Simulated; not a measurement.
In doubt: masses and optical values from hybrid runs of this build are listed as unsure (in some of the runs), which bears on the screening that GW takes from such a start.

InS (Pnnm), computed twice by G0W0.

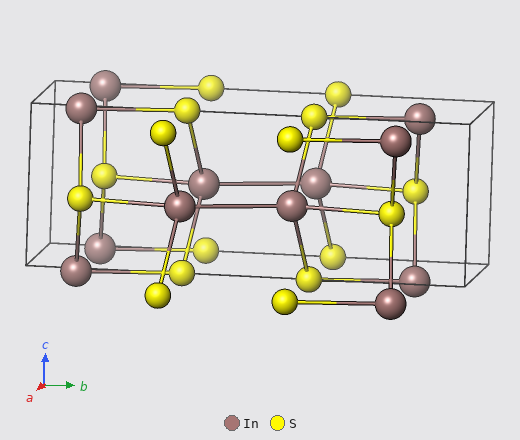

The structure (indium brown, sulfur yellow). 2×1×1 cells are drawn. Some periodic images of atoms are drawn too.

The database entry behind the starting cell differs from later determinations by our own check (old, unrefined inner coordinates), so it need not match the best structure at ambient conditions.

```yaml
crystal:
  lattice:
    - [4.44300, 0.00000, 0.00000]
    - [0.00000, 10.64200, 0.00000]
    - [0.00000, 0.00000, 3.94000]
  atoms:
    - { symbol: In, position: [0.12500, 0.12100, 0.00000] }
    - { symbol: In, position: [0.87500, 0.87900, 0.00000] }
    - { symbol: In, position: [0.62500, 0.37900, 0.50000] }
    - { symbol: In, position: [0.37500, 0.62100, 0.50000] }
    - { symbol: S, position: [0.99500, 0.35500, 0.00000] }
    - { symbol: S, position: [0.00500, 0.64500, 0.00000] }
    - { symbol: S, position: [0.49500, 0.14500, 0.50000] }
    - { symbol: S, position: [0.50500, 0.85500, 0.50000] }
```

The cell and positions come from the Crystallography Open Database and are kept as given unless a step says otherwise. PAW set soft_2, made with PBE.

The first (start LDA, 4×2×4 mesh, 1021 empty bands, screening to 180 eV; 1 × NVIDIA H100 80GB HBM3 (shared by 6 runs) with 3 threads of AMD EPYC 7R13 (Zen 3), shared host) gave, on its mesh: starting gap 1.03 eV, G0W0 gap 1.68 eV, RPA ε∞ (mean) 11.53, 59 s.

Q: The second changes start from LDA to PBE0. What does it give?

It gave: starting gap 2.48 eV, G0W0 gap 2.26 eV, RPA ε∞ (mean) 6.67, 4.8 min. The G0W0 gap moves by +0.58 eV, +1.46 eV from the start and −0.87 eV from the correction.

Limits: not at the basis limit; no spin-orbit coupling; coarse k mesh.

[Paths, hosts, dates, memory and timing lines, banners, echoed tables and standing remarks are left out of the program output.]

[Logs are printed without paths, hosts, clocks, repeated set-up lines and the standing remarks that a program may print on its own settings, such as how far it seeks lower states.]

[Runs of the session that timed out or met a known fault of the program may be left out.]

[Cells called generated may have been cut or substituted from an entry of the Crystallography Open Database or the Materials Project.]

[Hosts, paths, dates, database ids (printed as entryN), source tags and the programs' standing remarks are cut or masked in the printed files.]
